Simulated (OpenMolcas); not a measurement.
**Run report: Cr³⁺, multiconfigurational calculation**

Cr³⁺, among 6 point charges of −2 e at 1.77 Å, octahedron (Oh), whose field is part of the energies. Computed at this level: state-averaged CASSCF, active space 3 electrons in the shell 3d, basis ANO-RCC-VDZP, DKH2 scalar Hamiltonian, spin-orbit coupling by RASSI with atomic mean-field integrals (OpenMolcas).

**Results in brief**

- outcome: converged
- energy of the lowest spin-free term: −1058.58214 hartree
- energy of the lowest spin-orbit level: −1058.58225 hartree
- largest spread among components of a term: 0.0 cm⁻¹
- hardware: 1 thread of Intel Xeon (Sapphire Rapids), 192 GiB of memory available, shared host
- wall time: 12 s

**Remarks**

Without dynamic correlation the splittings between terms come out too large, often by 20 to 50 %. To bear in mind: point charges lack covalency, field too small at true ligand charges.

**The input**
```
&GATEWAY
Coord
1

Cr 0.0 0.0 0.0
Basis=ANO-RCC-VDZP
Group=XYZ
NoMove
AngMom=0.0 0.0 0.0
AMFI
XField
3 Angstrom 0
1.770000 0.000000 0.000000 -2.000000
0.000000 1.770000 0.000000 -2.000000
0.000000 0.000000 1.770000 -2.000000
&SEWARD
&RASSCF
FileOrb=start.orb
Symmetry=1
Spin=4
nActEl=3 0 0
Inactive=3 6
Ras2=5 0
CIRoot=10 10 1
SDav=10
CIMx=300
Iter=120 100
PrWF=0.3
OrbListing=Nothing
MaxOrb=0
>>> COPY $Project.JobIph JOB001
&RASSCF
FileOrb=start.orb
Symmetry=1
Spin=2
nActEl=3 0 0
Inactive=3 6
Ras2=5 0
CIRoot=40 40 1
SDav=40
CIMx=300
Iter=120 100
PrWF=0.3
OrbListing=Nothing
MaxOrb=0
>>> COPY $Project.JobIph JOB002
&RASSI
NrOfJobIphs=2 10 40
1 2 3 4 5 6 7 8 9 10
1 2 3 4 5 6 7 8 9 10 11 12 13 14 15 16 17 18 19 20 21 22 23 24 25 26 27
28 29 30 31 32 33 34 35 36 37 38 39 40
IphNames
JOB001
JOB002
EJob
SpinOrbit
DIPRint=1.0
SOCoupling=1000.0
Subsets=2
Property=9
'ANGMOM' 1 'ANGMOM' 2 'ANGMOM' 3 'MLTPL  1' 1 'MLTPL  1' 2 'MLTPL  1' 3
'AMFI' 1 'AMFI' 2 'AMFI' 3
SOProperty=3
'ANGMOM' 1 'ANGMOM' 2 'ANGMOM' 3
```

The file start.orb holds starting orbitals from an earlier step. A driver script formed the levels outside the program, from RASSI's spin-orbit matrix and the active-space energies, averaged over the components of each term or state.

Command:
```bash
OMP_NUM_THREADS=1 MOLCAS_MEM=1689 MOLCAS_PROJECT=a pymolcas a.inp > a.log  # once for each step of the input, in one work folder
```

**Output (extracts)**
```
--- SEWARD ---
Basis set label: CR.ANO-RCC...5S4P2D1F.

      Electronic valence basis set:
      ------------------
      Associated Effective Charge  24.000000 au
      Associated Actual Charge     24.000000 au
      Nuclear Model: Point charge

      Shell  nPrim  nBasis  Cartesian Spherical Contaminant
         s      21       5        X
         p      15       4        X
         d      10       2                 X
         f       6       1                 X
                  Relativistic Douglas-Kroll-Hess integrals:
                    - DKH order of Hamiltonian: 2
                    - DKH order of Properties : 0
                  Atomic mean-field integrals
--- RASSCF ---
Wave function specifications:
      -----------------------------

      Number of closed shell electrons          18
      Number of electrons in active shells       3
      Max number of holes in RAS1 space          0
      Max nr of electrons in RAS3 space          0
      Number of inactive orbitals                9
      Number of active orbitals                  5
      Number of secondary orbitals              20
      Spin quantum number                      1.5
      State symmetry                             1
Orbital specifications:
      -----------------------

      Symmetry species                           1   2
                                                ag  au
      Frozen orbitals                            0   0
      Inactive orbitals                          3   6
      Active orbitals                            5   0
      RAS1 orbitals                              0   0
      RAS2 orbitals                              5   0
      RAS3 orbitals                              0   0
      Secondary orbitals                         7  13
      Deleted orbitals                           0   0
      Number of basis functions                 15  19
      Number of CSFs                            10
      Number of root(s) required                10
      Iter CI   SX   CI       RASSCF       Energy    max ROT     max BLB   max BLB  Level Ln srch  Step   QN
          iter iter root      energy       change     param      element    value   shift minimum  type update
 Nr of preliminary CI iterations:   1
      Total energies have been shifted. Add                -1000.00 au
        1   1    7    0   -58.28660056    0.00E+00  -2.10E-01*   5  11 2 -3.83E-01*  0.32   0.00    SX    NO
        2   1    6    0   -58.49895279   -2.12E-01* -2.76E-02    4  10 2  1.70E-01*  0.57   0.00    SX    NO
        3   1    6    0   -58.51100479   -1.21E-02*  1.46E-02    3  12 2  1.67E-02*  0.51   0.00    SX    NO
        4   1    6    0   -58.51171677   -7.12E-04* -1.31E-03    6  12 2  1.07E-02*  0.53   0.00    SX    NO
        5   1    4    0   -58.51176624   -4.95E-05*  9.55E-04    6  13 1  1.03E-03*  0.52   0.93    QN   YES
        6   1    4    0   -58.51176987   -3.62E-06*  2.04E-04    8  15 1  1.66E-04*  0.52   1.20    QN   YES
        7   1    4    0   -58.51176999   -1.21E-07* -9.17E-06    4   7 2 -2.20E-05   0.52   1.02    QN   YES
        8   1    3    0   -58.51176999   -6.68E-10   3.51E-06    6   9 2 -6.07E-06   0.52   1.40    QN   YES
      Convergence after  8 iterations
        9   1    3    0   -58.51176999   -6.55E-11   3.51E-06    3   9 1  2.95E-07   0.52   1.40    QN   YES
      Natural orbitals and occupation numbers for root  1
      sym 1:   1.000000   1.000000   0.000000   1.000000  -0.000000
      Natural orbitals and occupation numbers for root  2
      sym 1:   1.000000   0.220600   0.779400   0.779400   0.220600
      Natural orbitals and occupation numbers for root  3
      sym 1:   1.000000   0.221290   0.778710   0.778710   0.221290
::    RASSCF root number  1 Total energy:  -1058.58214037
::    RASSCF root number  2 Total energy:  -1058.54346135
::    RASSCF root number  3 Total energy:  -1058.54346135
::    RASSCF root number  4 Total energy:  -1058.54346135
::    RASSCF root number  5 Total energy:  -1058.51518234
::    RASSCF root number  6 Total energy:  -1058.51518234
::    RASSCF root number  7 Total energy:  -1058.51518234
::    RASSCF root number  8 Total energy:  -1058.45320948
::    RASSCF root number  9 Total energy:  -1058.45320948
::    RASSCF root number 10 Total energy:  -1058.45320948
--- RASSCF ---
Wave function specifications:
      -----------------------------

      Number of closed shell electrons          18
      Number of electrons in active shells       3
      Max number of holes in RAS1 space          0
      Max nr of electrons in RAS3 space          0
      Number of inactive orbitals                9
      Number of active orbitals                  5
      Number of secondary orbitals              20
      Spin quantum number                      0.5
      State symmetry                             1
Orbital specifications:
      -----------------------

      Symmetry species                           1   2
                                                ag  au
      Frozen orbitals                            0   0
      Inactive orbitals                          3   6
      Active orbitals                            5   0
      RAS1 orbitals                              0   0
      RAS2 orbitals                              5   0
      RAS3 orbitals                              0   0
      Secondary orbitals                         7  13
      Deleted orbitals                           0   0
      Number of basis functions                 15  19
      Number of CSFs                            40
      Number of root(s) required                40
      Iter CI   SX   CI       RASSCF       Energy    max ROT     max BLB   max BLB  Level Ln srch  Step   QN
          iter iter root      energy       change     param      element    value   shift minimum  type update
 Nr of preliminary CI iterations:   1
      Total energies have been shifted. Add                -1000.00 au
        1   1    3    0   -58.39796995    0.00E+00  -1.44E-02    8  15 1 -1.31E-02*  0.51   0.00    SX    NO
        2   1    6    0   -58.39903980   -1.07E-03* -1.29E-03    5  10 2 -1.29E-02*  0.49   0.00    SX    NO
        3   1    5    0   -58.39912925   -8.94E-05* -1.23E-03    5  12 1 -1.06E-03*  0.49   0.00    SX    NO
        4   1    5    0   -58.39913723   -7.99E-06*  1.25E-04    5  10 2 -1.03E-03*  0.49   0.00    SX    NO
        5   1    4    0   -58.39913797   -7.38E-07*  1.48E-04    3  10 1 -1.08E-04*  0.49   1.22    QN   YES
        6   1    3    0   -58.39913805   -7.74E-08* -7.00E-06    2  10 2  7.23E-06   0.49   0.97    QN   YES
        7   1    3    0   -58.39913805   -2.10E-10  -9.39E-07    5  10 2  1.39E-06   0.49   1.06    QN   YES
      Convergence after  7 iterations
        8   1    3    0   -58.39913805   -3.64E-12  -9.39E-07    4  11 2  2.97E-07   0.49   1.06    QN   YES
      Natural orbitals and occupation numbers for root  1
      sym 1:   0.934488   1.004893   0.064842   0.970040   0.025737
      Natural orbitals and occupation numbers for root  2
      sym 1:   1.005126   0.934720   0.025737   0.969574   0.064842
      Natural orbitals and occupation numbers for root  3
      sym 1:   0.934377   0.983944   0.046236   0.975274   0.060169
::    RASSCF root number  1 Total energy:  -1058.49327186
::    RASSCF root number  2 Total energy:  -1058.49327186
::    RASSCF root number  3 Total energy:  -1058.48871053
::    RASSCF root number  4 Total energy:  -1058.48871053
::    RASSCF root number  5 Total energy:  -1058.48871053
::    RASSCF root number  6 Total energy:  -1058.46695213
::    RASSCF root number  7 Total energy:  -1058.46395230
::    RASSCF root number  8 Total energy:  -1058.46395230
::    RASSCF root number  9 Total energy:  -1058.46395230
::    RASSCF root number 10 Total energy:  -1058.44939381
::    RASSCF root number 11 Total energy:  -1058.44939381
::    RASSCF root number 12 Total energy:  -1058.44939381
::    RASSCF root number 13 Total energy:  -1058.44659406
::    RASSCF root number 14 Total energy:  -1058.44659406
::    RASSCF root number 15 Total energy:  -1058.44659406
::    RASSCF root number 16 Total energy:  -1058.43751639
::    RASSCF root number 17 Total energy:  -1058.43751639
::    RASSCF root number 18 Total energy:  -1058.42039247
::    RASSCF root number 19 Total energy:  -1058.42039247
::    RASSCF root number 20 Total energy:  -1058.42039247
::    RASSCF root number 21 Total energy:  -1058.40549601
::    RASSCF root number 22 Total energy:  -1058.40549601
::    RASSCF root number 23 Total energy:  -1058.40549601
::    RASSCF root number 24 Total energy:  -1058.39908233
::    RASSCF root number 25 Total energy:  -1058.39908233
::    RASSCF root number 26 Total energy:  -1058.39908233
::    RASSCF root number 27 Total energy:  -1058.37080670
::    RASSCF root number 28 Total energy:  -1058.37080670
::    RASSCF root number 29 Total energy:  -1058.36405761
::    RASSCF root number 30 Total energy:  -1058.36005746
--- RASSI ---
SPIN-FREE ENERGIES:
  (Shifted by EMIN (a.u.) =      -1058.5821403673)

 SF State       Relative EMIN(au)   Rel lowest level(eV)    D:o, cm**(-1)      L_eff

     1             0.0000000000        0.0000000000              0.0000         3.0
     2             0.0386790161        1.0525096459           8489.0628         3.0
     3             0.0386790161        1.0525096459           8489.0628         3.0
     4             0.0386790161        1.0525096459           8489.0628         3.0
     5             0.0669580280        1.8220207622          14695.5885         2.9
     6             0.0669580280        1.8220207622          14695.5885         2.9
     7             0.0669580280        1.8220207622          14695.5885         2.9
    11             0.0888685099        2.4182353480          19504.3834         4.0
    12             0.0888685099        2.4182353480          19504.3834         4.0
    13             0.0934298329        2.5423552689          20505.4781         4.0
    14             0.0934298329        2.5423552689          20505.4781         4.0
    15             0.0934298329        2.5423552689          20505.4781         4.0
    16             0.1151882389        3.1344316596          25280.8963         4.0
    17             0.1181880672        3.2160611465          25939.2825         3.5
    18             0.1181880672        3.2160611465          25939.2825         3.5
    19             0.1181880672        3.2160611465          25939.2825         3.5
     8             0.1289308898        3.5083882410          28297.0595         1.2
     9             0.1289308898        3.5083882410          28297.0595         1.2
    10             0.1289308898        3.5083882410          28297.0595         1.2
    20             0.1327465590        3.6122178902          29134.5021         4.5
    21             0.1327465590        3.6122178902          29134.5021         4.5
    22             0.1327465590        3.6122178902          29134.5021         4.5
    23             0.1355463045        3.6884028450          29748.9752         3.9
    24             0.1355463045        3.6884028450          29748.9752         3.9
    25             0.1355463045        3.6884028450          29748.9752         3.9
    26             0.1446239765        3.9354188843          31741.2939         3.8
    27             0.1446239765        3.9354188843          31741.2939         3.8
    28             0.1617479001        4.4013845835          35499.5607         3.4
    29             0.1617479001        4.4013845835          35499.5607         3.4
    30             0.1617479001        4.4013845835          35499.5607         3.4
    31             0.1766443534        4.8067377285          38768.9543         4.7
    32             0.1766443534        4.8067377285          38768.9543         4.7
    33             0.1766443534        4.8067377285          38768.9543         4.7
    34             0.1830580342        4.9812628750          40176.5946         3.2
    35             0.1830580342        4.9812628750          40176.5946         3.2
    36             0.1830580342        4.9812628750          40176.5946         3.2
    37             0.2113336653        5.7506819923          46382.3783         3.6
    38             0.2113336653        5.7506819923          46382.3783         3.6
    39             0.2180827600        5.9343342170          47863.6334         3.0
    40             0.2220829031        6.0431836556          48741.5633         3.0
Eigenvalues of complex Hamiltonian:
   -----------------------------------
  (Shifted by EMIN (a.u.) =      -1058.5821403673)

 SO State       Relative EMIN(au)   Rel lowest level(eV)    D:o, cm**(-1)     J-value

     1            -0.0001117016        0.0000000000              0.0000         2.7
     2            -0.0001117016        0.0000000000              0.0000         2.7
     3            -0.0001117016        0.0000000000              0.0000         2.7
     4            -0.0001117016        0.0000000000              0.0000         2.7
     5             0.0381099423        1.0400639171           8388.6812         2.5
     6             0.0381099423        1.0400639171           8388.6812         2.5
     7             0.0384311267        1.0488037894           8459.1730         2.7
     8             0.0384311267        1.0488037894           8459.1730         2.6
     9             0.0384311267        1.0488037894           8459.1730         2.7
    10             0.0384311267        1.0488037894           8459.1730         2.8
    11             0.0388271888        1.0595811886           8546.0986         3.0
    12             0.0388271888        1.0595811886           8546.0986         3.0
    13             0.0388271888        1.0595811886           8546.0986         2.6
    14             0.0388271888        1.0595811886           8546.0986         2.7
    15             0.0389525729        1.0629930630           8573.6173         2.9
    16             0.0389525729        1.0629930630           8573.6173         2.9
    17             0.0660331449        1.7998929677          14517.1158         2.3
    18             0.0660331449        1.7998929677          14517.1158         2.3
    19             0.0661258914        1.8024167296          14537.4713         2.4
    20             0.0661258914        1.8024167296          14537.4713         2.4
    21             0.0661258914        1.8024167296          14537.4713         2.4
    22             0.0661258914        1.8024167296          14537.4713         2.4
    23             0.0675192355        1.8403315528          14843.2750         3.4
    24             0.0675192355        1.8403315528          14843.2750         3.4
    25             0.0675192355        1.8403315528          14843.2750         2.6
    26             0.0675192355        1.8403315528          14843.2750         2.6
    27             0.0683633736        1.8633017214          15028.5419         3.3
    28             0.0683633736        1.8633017214          15028.5419         3.3
    29             0.0887822121        2.4189266228          19509.9590         3.1
    30             0.0887822121        2.4189266228          19509.9590         3.1
    31             0.0887822121        2.4189266228          19509.9590         3.1
    32             0.0887822121        2.4189266228          19509.9590         3.1
    33             0.0932333884        2.5400492982          20486.8792         3.5
    34             0.0932333884        2.5400492982          20486.8792         3.5
    35             0.0932333884        2.5400492981          20486.8792         3.3
    36             0.0932333884        2.5400492981          20486.8792         3.3
    37             0.0938369028        2.5564717629          20619.3353         3.1
    38             0.0938369028        2.5564717629          20619.3353         3.1
    39             0.1153064426        3.1406877030          25331.3547         3.3
    40             0.1153064426        3.1406877030          25331.3547         3.3
    41             0.1180876331        3.2163677528          25941.7554         2.9
Weights of the five most important spin-orbit-free states for each spin-orbit state.

 SO State  Total energy (au)           Spin-free states, spin, and weights
 -------------------------------------------------------------------------------------------------------
    1        -0.000112       1 1.5  0.9977    3 1.5  0.0009    4 1.5  0.0006    2 1.5  0.0005   17 0.5  0.0001
    2        -0.000112       1 1.5  0.9977    4 1.5  0.0009    2 1.5  0.0008    3 1.5  0.0004   19 0.5  0.0001
    3        -0.000112       1 1.5  0.9977    2 1.5  0.0010    4 1.5  0.0007    3 1.5  0.0003   19 0.5  0.0001
    4        -0.000112       1 1.5  0.9977    3 1.5  0.0011    4 1.5  0.0006    2 1.5  0.0004   17 0.5  0.0001
    5         0.038110       4 1.5  0.3331    3 1.5  0.3331    2 1.5  0.3331    7 1.5  0.0002    6 1.5  0.0002
    6         0.038110       4 1.5  0.3331    3 1.5  0.3331    2 1.5  0.3331    7 1.5  0.0002    6 1.5  0.0002
    7         0.038431       3 1.5  0.5624    4 1.5  0.3618    2 1.5  0.0707    1 1.5  0.0020    7 1.5  0.0009
    8         0.038431       4 1.5  0.5371    2 1.5  0.2419    3 1.5  0.2159    1 1.5  0.0020    7 1.5  0.0011
    9         0.038431       2 1.5  0.5926    4 1.5  0.3014    3 1.5  0.1009    1 1.5  0.0020    5 1.5  0.0009
   10         0.038431       3 1.5  0.4474    2 1.5  0.4214    4 1.5  0.1261    1 1.5  0.0020    6 1.5  0.0010
   11         0.038827       4 1.5  0.5382    3 1.5  0.2301    2 1.5  0.2270    5 1.5  0.0017    6 1.5  0.0013
   12         0.038827       4 1.5  0.5114    3 1.5  0.2496    2 1.5  0.2344    6 1.5  0.0019    5 1.5  0.0010
```

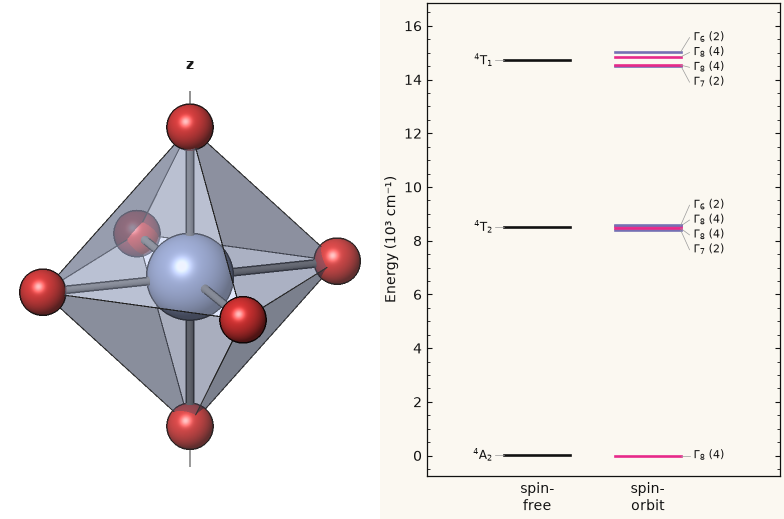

Figure 1. Cr³⁺ (3d³) among 6 point charges of −2 e at 1.77 Å, arranged as: octahedron (Oh), with its levels. Labels give the representation in O, Td, D4 or D3 as the site allows (double group for half-integer spin) where it could be assigned and, in brackets, the degeneracy; spin-free states, where drawn, share the zero of the spin-orbit levels. The ground level is Γ₈, 4-fold degenerate, 100 % from states of spin multiplicity 4. The next level lies at 8,390 cm⁻¹ (Γ₇). The lowest spin-free state is ⁴A₂, from the free-ion F term; of the same spin there follow at 8,490 cm⁻¹ (⁴T₂) and 14,700 cm⁻¹ (⁴T₁) above it.
